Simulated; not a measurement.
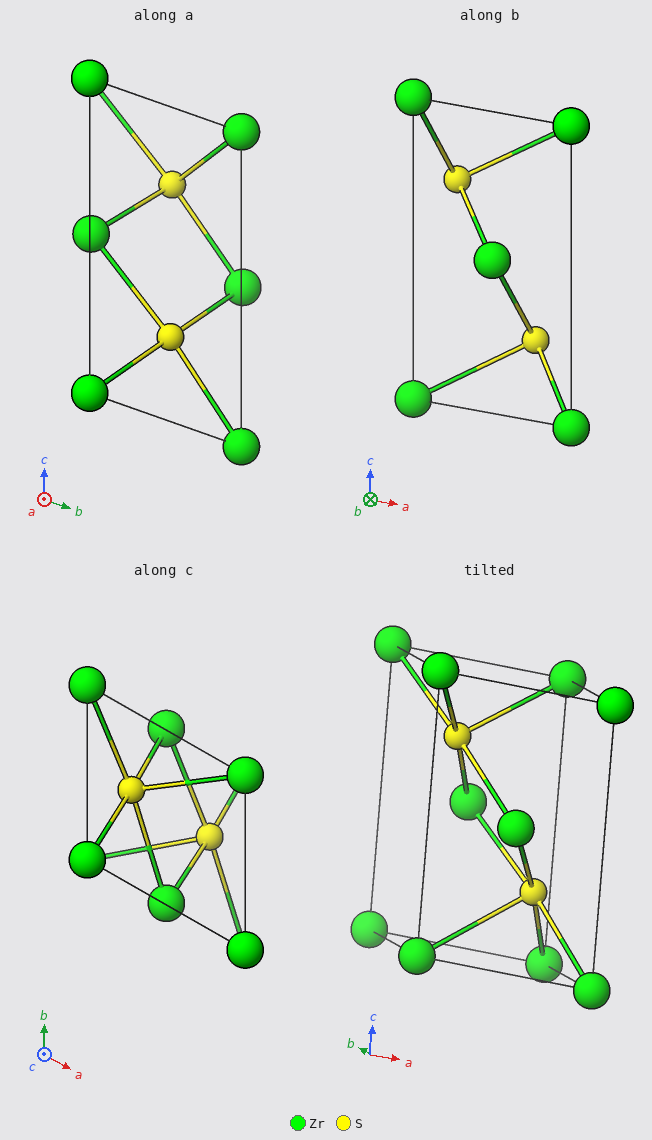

This ball-and-stick model is shown along the a axis, along the b axis, along the c axis and slightly off an axis. The lines enclose the unit cell; boundary atoms appear with their images.

Lattice parameters: a = 3.601 Å, b = 3.610 Å, c = 6.234 Å, α = 106.57°, β = 90.99°, γ = 118.08°. Put a along x and b in the xy plane.

> Set out the cell and atoms as a POSCAR file, with free fractional coordinates to two decimals.

```
Zr S
1.0
     3.601    0.000    0.000
    -1.700    3.185    0.000
    -0.108   -2.073    5.878
Zr S
2 2
Direct
  0.00 0.00 0.00
  0.50 0.01 0.51
  0.28 0.54 0.75
  0.77 0.53 0.27
```

The structure was taken from a structure type filled with these elements by a generator (whether the compound takes this form wasn't checked). Earlier steps of the study may have refined or changed the cell and positions. It was set up as input for a calculation with the program.

Time and hardware: the PBE cell relaxation behind this (4 atoms in its input) was stopped at its time limit after 5 min of wall time on one thread of Arm Neoverse V2, with a peak memory of 0.67 GiB. The host was shared with other jobs. The program was a development build.
